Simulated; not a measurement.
# The crystal structure of K₂TeCl₆

K₂TeCl₆ in the cubic space group Fm3̄m, a = 10.093 Å. Cell and atoms were relaxed with PBEsol.

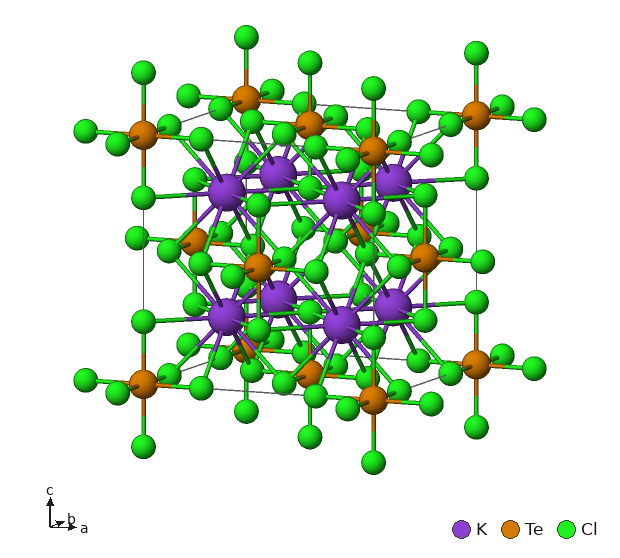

Atoms beyond the cell are drawn where they complete the neighbours of those inside.

## Questions

1. By how many Cl atoms is K surrounded, and in which shape?
2. How many Cl atoms surround each Te, and how are they arranged?
3. And seen from Cl: to which atoms is it bound?

## Answers

1. Twelve Cl, at the corners of a regular cuboctahedron, 3.57 Å away.
2. Six Cl, at the corners of a regular octahedron, 2.53 Å away.
3. To four K and one Te.

The run says nothing on whether this crystal structure is the stable one.

Cost of the run (cell relaxation, PBEsol, K2TeCl6, 9 atoms, k-mesh 5×5×5, cutoff 420 eV): 6.9 s of wall time on 4 threads of Arm Neoverse V2, shared host.
